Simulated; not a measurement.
# Magnetic order in a calculation of EuCd₂As₂

EuCd₂As₂ in the trigonal space group P3̄m1. Collinear spins, LDA+U. Arrows show the moments; their direction in space is only a way to draw them. Other atoms are drawn small. Thin lines mark a cell that repeats in the calculation.

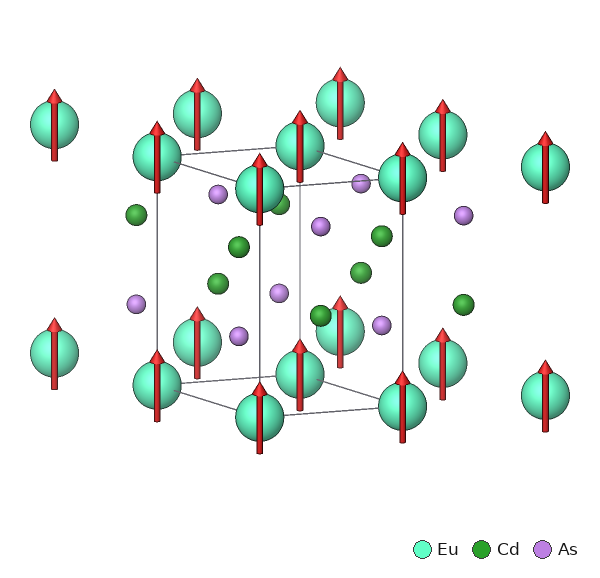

The Eu atoms carry 6.90 μB each, as the program attributes them to the atoms. The cell that ran holds one such atom, so the moments of all Eu atoms are parallel by construction. Whether this order is the lowest in energy takes runs of other orders to tell.

Run time: 47 s on 4 threads of Arm Neoverse V2, shared host (SCF, LDA+U, spin-polarised, EuCd2As2, 5 atoms, k-mesh 12×12×6, cutoff 420 eV).
